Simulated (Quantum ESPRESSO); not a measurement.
# Bands of BaTe along high-symmetry lines

BaTe in the cubic space group Fm3̄m, a = 6.986 Å. The bands below were taken from a PBE calculation with spin–orbit coupling by Quantum ESPRESSO (a plane-wave cutoff of 925 eV). Dots are the computed points. Zero is the top of the valence band.

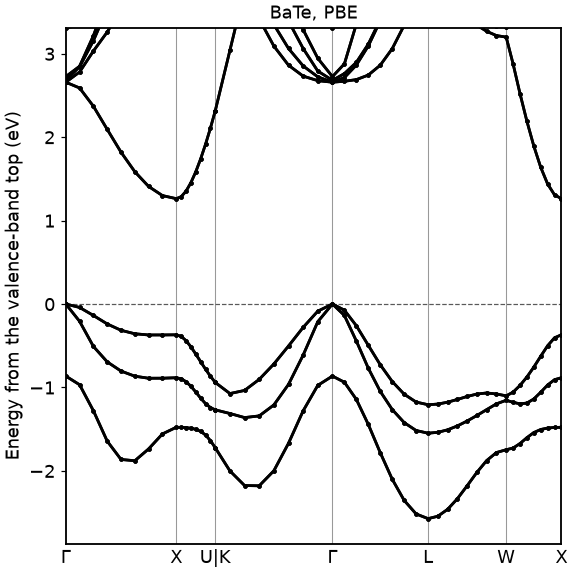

On the lines shown, the highest filled state is at Γ, the lowest empty one at X. The gap between them is 1.26 eV and indirect; the smallest vertical gap is 1.63 eV, at X. The uppermost set of filled bands, three in number, spans 2.6 eV on these lines. PBE as a rule gives too small a gap, so the measured one is probably larger.

Wall times in the study that this comes from, which may hold more runs than are used here (Quantum ESPRESSO's pw.x, PBE, spin-orbit, BaTe, 2 atoms, cutoff 68 Ry), all on 4 MPI ranks of Arm Neoverse V1, shared host:

| run | k-mesh | wall time |
| --- | --- | --- |
| SCF | 6×6×6 | 38 s |
| bands at fixed density | – | 33 s |

Each time is that of one step. Some steps read the files of earlier runs, which need not all be listed here.

[This study's Quantum ESPRESSO runs used version 7.5.]
